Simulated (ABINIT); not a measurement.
# PbI2 (P-3m1): making up for missing bands

Aim: few bands, with and without a completion of the sum over empty states, for PbI2 (P-3m1).

Program: ABINIT 10.8.3. Level of theory: PBE and many-body steps on it, plane waves. Results are calculated unless marked as measured.

## Step 1: Set-up

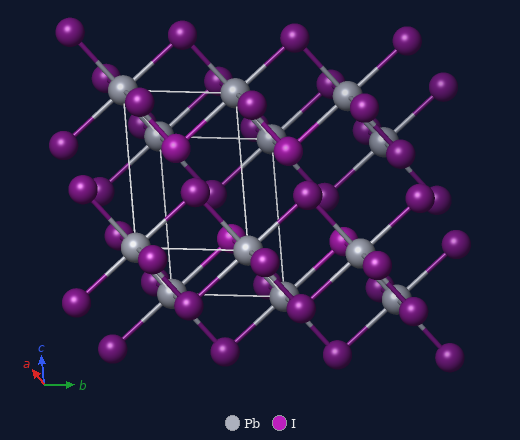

The cell as given, from a free direction (lead light grey, iodine pink). 1×2×1 cells are drawn. Some periodic images of atoms are drawn too.

Coordinates:

```cif
data_structure
_symmetry_space_group_name_H-M 'P 1'
_symmetry_Int_Tables_number 1
_cell_length_a 4.5550
_cell_length_b 4.5550
_cell_length_c 6.9770
_cell_angle_alpha 90.000
_cell_angle_beta 90.000
_cell_angle_gamma 120.000
_cell_volume 125.36
loop_
_atom_site_label
_atom_site_type_symbol
_atom_site_fract_x
_atom_site_fract_y
_atom_site_fract_z
_atom_site_occupancy
Pb1 Pb 0.00000 0.00000 0.00000 1
I2 I 0.33333 0.66667 0.26500 1
I3 I 0.66667 0.33333 0.73500 1
```

The cell and positions come from the Crystallography Open Database and are kept as given unless a step says otherwise. Spin-orbit coupling is left out unless a step names it.

## Step 2: Empty states on the mesh, 3×3×2 mesh, 309 bands

This step: ABINIT 10.8.3; DFT, PBE, plane waves, norm-conserving pseudopotentials.

The sums over transitions need many empty states on a uniform mesh; this step solves for them.

Contents of run.abi:

```
acell 3*1.0 Angstrom
rprim 
  4.554999999978 0.000000000005 0.000000000000
  -2.277499999993 3.944745714217 0.000000000000
  0.000000000000 0.000000000000 6.977000000000
ntypat 2
znucl 82 53
natom 3
typat 1 2 2
xred 
  0.000000000000 0.000000000000 0.000000000000
  0.333333333333 0.666666666667 0.265000000000
  0.666666666667 0.333333333333 0.735000000000
pp_dirpath "pseudos"
pseudos "Pb.upf, I.upf"
ecut 31
ngkpt 3 3 2
nshiftk 1
shiftk 0 0 0
kptopt 1
chksymbreak 0
iscf -2
irdden 1
istwfk *1
nband 309
nbdbuf 28
tolwfr 1e-09
nstep 60
prtvol 0
indata_prefix "in"
outdata_prefix "out"
tmpdata_prefix "tmp"
```

The run is started by

```console
$ OMP_NUM_THREADS=1 mpirun -n 8 abinit run.abi > log
```

Numbers of over 12 decimals in the logs are rounded to 6 here.

What it wrote:

```text
.Version 10.8.3 of ABINIT. v10.8.2 released Aug 2026.

 Symmetries : space group P-3 m 1 (#164); Bravais hP (primitive hexag.)
[... echo of the input left out ...]
== DATASET  1 ==================================================================
-   mpi_nproc: 8, omp_nthreads: 1 (-1 if OMP is not activated)
-    --> not optimal distribution: autoparal keyword recommended in input file <--

--- !DatasetInfo
iteration_state: {dtset: 1, }
dimensions: {natom: 3, nkpt: 6, mband: 309, nsppol: 1, nspinor: 1, nspden: 1, mpw: 7018, }
cutoff_energies: {ecut:  31.0, pawecutdg:  -1.0, }
[...]
3.39191    3.40163    3.41331    3.41331    3.45669    3.47517    3.49993    3.49993
   3.50983    3.50983    3.51642    3.51642    3.55211    3.55419    3.55421    3.57796
   3.57808    3.58429    3.63709    3.64368    3.66564
 prteigrs : prtvol=0 or 1, do not print more k-points.

== END DATASET(S) ==============================================================
================================================================================

 -outvars: echo values of variables after computation  --------
            nband         309
             nkpt           6
          spgroup         164
 [... the other variables as echoed above ...]

 Calculation completed.
```

It took 3.1 min on 8 MPI ranks of Intel Xeon Platinum 8259CL at 2.50GHz (Skylake/Cascade Lake), shared host; peak memory 0.84 GiB; 25 min of CPU time.

This step gave:

```
gap                                                           : 2.221 eV
k of the valence top                                          : 0, 0, 0.5
k of the conduction bottom                                    : 0, 0, 0.5
least direct gap                                              : 2.221 eV
k points computed                                             : 6
lowest point of the top converged band, above the valence top : 89.8055 eV
```

On this mesh the gap is 2.221 eV.

The density comes from a self-consistent run that is not shown.

## Step 3: Screening, 3×3×2 mesh, 281 bands, screening to 152.4 eV

The RPA dielectric matrix is built and inverted for each q.

This step: RPA screening on PBE, plane waves, norm-conserving pseudopotentials.

Changes to run.abi since step 2:

```diff
@@ -21,10 +21,11 @@
 chksymbreak 0
-iscf -2
-irdden 1
 istwfk *1
-nband 309
-nbdbuf 28
-tolwfr 1e-09
-nstep 60
-prtvol 0
+occopt 1
+irdwfk 1
+optdriver 3
+nband 281
+ecuteps 5.6
+inclvkb 2
+awtr 1
+symchi 1
 indata_prefix "in"
```

What it wrote:

```text
.Version 10.8.3 of ABINIT. v10.8.2 released Aug 2026.

 Symmetries : space group P-3 m 1 (#164); Bravais hP (primitive hexag.)
[... echo of the input left out ...]
== DATASET  1 ==================================================================
-   mpi_nproc: 8, omp_nthreads: 1 (-1 if OMP is not activated)

--- !DatasetInfo
iteration_state: {dtset: 1, }
dimensions: {natom: 3, nkpt: 6, mband: 281, nsppol: 1, nspinor: 1, nspden: 1, mpw: 7018, }
cutoff_energies: {ecut:  31.0, pawecutdg:  -1.0, }
electrons: {nelect:   2.80000000E+01, charge:   0.00000000E+00, occopt:   1.00000000E+00, tsmear:   1.00000000E-02, }

 SCREENING: Calculation of the susceptibility and dielectric matrices

 Based on a program developped by R.W. Godby, V. Olevano, G. Onida, and L. Reining.
 Incorporated in ABINIT by V. Olevano, G.-M. Rignanese, and M. Torrent.
.Using double precision arithmetic ; gwpc =  8

[... cell and pseudopotentials left out ...]
--------------------------------------------------------------------------------

 ==== K-mesh for the wavefunctions ====
 Number of points in the irreducible wedge :     6
[... list of points left out ...]
 Together with 12 symmetry operations and time-reversal symmetry
 yields    18 points in the full Brillouin Zone.

 ==== Q-mesh for the screening function ====
 Number of points in the irreducible wedge :     6
[... list of points left out ...]
 Together with 12 symmetry operations and time-reversal symmetry
 yields    18 points in the full Brillouin Zone.

 setmesh: FFT mesh size selected  =    27x   27x   48
          total number of points  =        34992

 vcoul_init : cutoff-mode = AUXILIARY_FUNCTION
 q-points for optical limit:   1
     1)      0.000010    0.000020    0.000030

- screening: taking advantage of time-reversal symmetry
- Maximum band index for partially occupied states nbvw = 14
- Remaining bands to be divided among processors   nbcw = 267
- Number of bands treated by each node ~33

 Number of electrons calculated from density =   28.0000; Expected =   28.0000
 average of density, n =  0.033097
 r_s =    1.9322
 omega_plasma =   17.5488 [eV]

 calculating chi0 at frequencies [eV] :
  1    0.000000E+00    0.000000E+00
  2    0.000000E+00    1.754883E+01

--------------------------------------------------------------------------------
  q-point number  1        q = ( 0.000000, 0.000000, 0.000000) [r.l.u.]
--------------------------------------------------------------------------------
[... chi0 elements left out ...]
 For q-point:  0.000010 0.000020 0.000030
  dielectric constant =   6.1388
  dielectric constant without local fields =   7.6806

  Average fulfillment of the sum rule on Im[epsilon] for q-point    1 :    114.37  [%]
[... wings left out ...]
  q-point number  2        q = ( 0.333333, 0.000000, 0.000000) [r.l.u.]
--------------------------------------------------------------------------------
[... chi0 elements left out ...]
  Average fulfillment of the sum rule on Im[epsilon] for q-point    2 :    122.38  [%]

 [... 4 further q-points ...]
```

Wall time 75 s (8 MPI ranks); peak memory 2.4 GiB.

This step gave:

| Item | Value |
| --- | --- |
| ε∞ with local fields, on this mesh, along the program's q direction | 6.139 |
| the same without local fields | 7.681 |
| plasma frequency | 17.55 eV |
| plane waves in the screening matrix | 537 |

Local fields lower ε∞ by 20 %. On a Γ-centred mesh this coarse the value itself is usually too large, while a short band sum pulls it down.

## Step 4: 281 bands

The self-energy is evaluated for the states that the input lists, and the levels follow from it, in one-shot runs by the linearised quasiparticle equation.

This step: G0W0 on PBE, plane waves, norm-conserving pseudopotentials.

Changes to run.abi since step 3:

```diff
@@ -24,8 +24,17 @@
 irdwfk 1
-optdriver 3
+optdriver 4
 nband 281
+gwcalctyp 0
+ecutsigx 31
+symsigma 1
+nkptgw 2
+kptgw 
+  0.0000000000 0.0000000000 0.5000000000
+  0.0000000000 0.0000000000 0.0000000000
+bdgw 
+  12 17
+  12 17
 ecuteps 5.6
-inclvkb 2
-awtr 1
-symchi 1
+irdscr 1
+ppmodel 1
 indata_prefix "in"
```

What it wrote:

```text
.Version 10.8.3 of ABINIT. v10.8.2 released Aug 2026.

 Symmetries : space group P-3 m 1 (#164); Bravais hP (primitive hexag.)
[... echo of the input left out ...]
== DATASET  1 ==================================================================
-   mpi_nproc: 8, omp_nthreads: 1 (-1 if OMP is not activated)

--- !DatasetInfo
iteration_state: {dtset: 1, }
dimensions: {natom: 3, nkpt: 6, mband: 281, nsppol: 1, nspinor: 1, nspden: 1, mpw: 7018, }
cutoff_energies: {ecut:  31.0, pawecutdg:  -1.0, }
electrons: {nelect:   2.80000000E+01, charge:   0.00000000E+00, occopt:   1.00000000E+00, tsmear:   1.00000000E-02, }

 SIGMA: Calculation of the GW corrections

 Based on a program developped by R.W. Godby, V. Olevano, G. Onida, and L. Reining.
 Incorporated in ABINIT by V. Olevano, G.-M. Rignanese, and M. Torrent.
.Using double precision arithmetic ; gwpc =  8

[... cell and pseudopotentials left out ...]
--------------------------------------------------------------------------------

 ==== K-mesh for the wavefunctions ====
 Number of points in the irreducible wedge :     6
[... list of points left out ...]
 Together with 12 symmetry operations and time-reversal symmetry
 yields    18 points in the full Brillouin Zone.

 ==== Q-mesh for screening function ====
 Number of points in the irreducible wedge :     6
[... list of points left out ...]
 Together with 12 symmetry operations and time-reversal symmetry
 yields    18 points in the full Brillouin Zone.

 vcoul_init : cutoff-mode = AUXILIARY_FUNCTION
 q-points for optical limit:   1
     1)      0.000010    0.000020    0.000030
 setmesh: FFT mesh size selected  =    40x   40x   72
          total number of points  =       115200

 Number of electrons calculated from density =   28.0000; Expected =   28.0000
 average of density, n =  0.033097
 r_s =    1.9322
 omega_plasma =   17.5488 [eV]

 === KS Band Gaps ===
  >>>> For spin  1
   Minimum direct gap =   2.2206 [eV], located at k-point      :   0.0000  0.0000  0.5000
   Fundamental gap    =   2.2206 [eV], Top of valence bands at :   0.0000  0.0000  0.5000
                                       Bottom of conduction at :   0.0000  0.0000  0.5000
 SIGMA fundamental parameters:
 PLASMON POLE MODEL  1
 number of plane-waves for SigmaX                 6957
 number of plane-waves for SigmaC and W            537
 number of plane-waves for wavefunctions          6957
 number of bands                                   281
 number of independent spin polarizations            1
 number of spinorial components                      1
 number of k-points in IBZ                           6
 number of q-points in IBZ                           6
 number of symmetry operations                      12
 number of k-points in BZ                           18
 number of q-points in BZ                           18
 number of frequencies for dSigma/dE                 9
 frequency step for dSigma/dE [eV]                0.25
 number of omega for Sigma on real axis              0
 max omega for Sigma on real axis  [eV]           0.00
 zcut for avoiding poles [eV]                     0.10

 EPSILON^-1 parameters (SCR file):
 dimension of the eps^-1 matrix on file            537
 dimension of the eps^-1 matrix used               537
 number of plane-waves for wavefunctions          6957
 number of bands                                   281
 number of q-points in IBZ                           6
 number of frequencies                               2
 number of real frequencies                          1
 number of imag frequencies                          1

 matrix elements of self-energy operator (all in [eV])

 Perturbative Calculation

--- !SelfEnergy_ee
iteration_state: {dtset: 1, }
kpoint     : [   0.000,    0.000,    0.500, ]
spin       : 1
KS_gap     :    2.221
QP_gap     :    2.914
Delta_QP_KS:    0.694
data: !SigmaeeData |
     Band     E0 <VxcDFT>   SigX SigC(E0)      Z dSigC/dE  Sig(E)    E-E0       E
       12   0.543 -11.450 -14.019   1.713   0.778  -0.286 -12.116  -0.666  -0.123
       13   0.543 -11.450 -14.019   1.713   0.778  -0.286 -12.116  -0.666  -0.123
       14   1.299 -11.859 -13.771   1.101   0.786  -0.273 -12.496  -0.637   0.662
       15   3.520  -8.922  -5.802  -3.050   0.808  -0.237  -8.865   0.057   3.576
       16   4.474 -10.002  -6.950  -2.971   0.801  -0.248  -9.937   0.065   4.539
       17   4.474 -10.002  -6.950  -2.971   0.801  -0.248  -9.937   0.065   4.539

--- !SelfEnergy_ee
iteration_state: {dtset: 1, }
kpoint     : [   0.000,    0.000,    0.000, ]
spin       : 1
KS_gap     :    3.170
QP_gap     :    3.948
Delta_QP_KS:    0.779
data: !SigmaeeData |
     Band     E0 <VxcDFT>   SigX SigC(E0)      Z dSigC/dE  Sig(E)    E-E0       E
[...]
15   3.762  -9.089  -5.925  -3.056   0.805  -0.242  -9.002   0.087   3.849
       16   4.664 -10.191  -7.064  -3.021   0.799  -0.251 -10.107   0.084   4.748
       17   4.664 -10.191  -7.064  -3.021   0.799  -0.251 -10.107   0.084   4.748

== END DATASET(S) ==============================================================
================================================================================

 -outvars: echo values of variables after computation  --------
           etotal      0.0000000000E+00
            nband         281
             nkpt           6
          spgroup         164
 [... the other variables as echoed above ...]

 Calculation completed.
```

Elapsed: 46 s, on 8 MPI ranks; peak memory 2.7 GiB; 6 min of CPU time.

This step gave:

| Quantity | Value |
| --- | --- |
| G0W0 gap on the points computed | 2.914 eV |
| starting gap on the mesh | 2.221 eV |
| k of the valence top | 0, 0, 0.5 |
| k of the conduction bottom | 0, 0, 0.5 |
| Z at the valence top | 0.786 |
| Z at the conduction bottom | 0.808 |
| least direct G0W0 gap on the computed points | 2.914 eV |

The gap on the mesh goes from 2.22 eV to 2.91 eV, a correction of +0.69 eV.

## Step 5: Screening, 3×3×2 mesh, 37 bands, screening to 152.4 eV

This step: RPA screening on PBE, plane waves, norm-conserving pseudopotentials.

Changes to run.abi since step 4:

```diff
@@ -24,17 +24,8 @@
 irdwfk 1
-optdriver 4
-nband 281
-gwcalctyp 0
-ecutsigx 31
-symsigma 1
-nkptgw 2
-kptgw 
-  0.0000000000 0.0000000000 0.5000000000
-  0.0000000000 0.0000000000 0.0000000000
-bdgw 
-  12 17
-  12 17
+optdriver 3
+nband 37
 ecuteps 5.6
-irdscr 1
-ppmodel 1
+inclvkb 2
+awtr 1
+symchi 1
 indata_prefix "in"
```

What it wrote:

```text
.Version 10.8.3 of ABINIT. v10.8.2 released Aug 2026.

 Symmetries : space group P-3 m 1 (#164); Bravais hP (primitive hexag.)
[... echo of the input left out ...]
== DATASET  1 ==================================================================
-   mpi_nproc: 8, omp_nthreads: 1 (-1 if OMP is not activated)

--- !DatasetInfo
iteration_state: {dtset: 1, }
dimensions: {natom: 3, nkpt: 6, mband: 37, nsppol: 1, nspinor: 1, nspden: 1, mpw: 7018, }
cutoff_energies: {ecut:  31.0, pawecutdg:  -1.0, }
electrons: {nelect:   2.80000000E+01, charge:   0.00000000E+00, occopt:   1.00000000E+00, tsmear:   1.00000000E-02, }

 SCREENING: Calculation of the susceptibility and dielectric matrices

 Based on a program developped by R.W. Godby, V. Olevano, G. Onida, and L. Reining.
 Incorporated in ABINIT by V. Olevano, G.-M. Rignanese, and M. Torrent.
.Using double precision arithmetic ; gwpc =  8

[... cell and pseudopotentials left out ...]
--------------------------------------------------------------------------------

 ==== K-mesh for the wavefunctions ====
 Number of points in the irreducible wedge :     6
[... list of points left out ...]
 Together with 12 symmetry operations and time-reversal symmetry
 yields    18 points in the full Brillouin Zone.

 ==== Q-mesh for the screening function ====
 Number of points in the irreducible wedge :     6
[... list of points left out ...]
 Together with 12 symmetry operations and time-reversal symmetry
 yields    18 points in the full Brillouin Zone.

 setmesh: FFT mesh size selected  =    27x   27x   48
          total number of points  =        34992

 vcoul_init : cutoff-mode = AUXILIARY_FUNCTION
 q-points for optical limit:   1
     1)      0.000010    0.000020    0.000030

- screening: taking advantage of time-reversal symmetry
- Maximum band index for partially occupied states nbvw = 14
- Remaining bands to be divided among processors   nbcw = 23
- Number of bands treated by each node ~2

 Number of electrons calculated from density =   28.0000; Expected =   28.0000
 average of density, n =  0.033097
 r_s =    1.9322
 omega_plasma =   17.5488 [eV]

 calculating chi0 at frequencies [eV] :
  1    0.000000E+00    0.000000E+00
  2    0.000000E+00    1.754883E+01

--------------------------------------------------------------------------------
  q-point number  1        q = ( 0.000000, 0.000000, 0.000000) [r.l.u.]
--------------------------------------------------------------------------------
[... chi0 elements left out ...]
 For q-point:  0.000010 0.000020 0.000030
  dielectric constant =   6.0828
  dielectric constant without local fields =   7.5909

  Average fulfillment of the sum rule on Im[epsilon] for q-point    1 :     41.80  [%]
[... wings left out ...]
  q-point number  2        q = ( 0.333333, 0.000000, 0.000000) [r.l.u.]
--------------------------------------------------------------------------------
[... chi0 elements left out ...]
  Average fulfillment of the sum rule on Im[epsilon] for q-point    2 :     54.34  [%]

 [... 4 further q-points ...]
```

The job ended after 10 s (8 MPI ranks; peak memory 1.4 GiB; 78 s of CPU time).

This step gave:

```
ε∞ with local fields, on this mesh, along the program's q direction : 6.083
the same without local fields                                       : 7.591
plasma frequency                                                    : 17.55 eV
plane waves in the screening matrix                                 : 537
```

[end of part 1 of 2]

[Paths, hosts, dates, memory and timing lines, banners, echoed tables and standing remarks are left out of the program output.]

[Logs are printed without paths, hosts, clocks, repeated set-up lines and the standing remarks that a program may print on its own settings, such as how far it seeks lower states.]

[Runs of the session that timed out or met a known fault of the program may be left out.]

[Hosts, paths, dates, database ids (printed as entryN), source tags and the programs' standing remarks are cut or masked in the printed files.]

[G0W0 gaps are taken among the corrected bands and points alone; a level outside them can change the order at an edge.]

[Where the unnamed code stands beside ABINIT at settings called matched, ABINIT's density can come from a denser mesh and the files from another edition; pairs whose starting gaps differed by over 0.03 eV were left out, so agreement reads better than it is.]
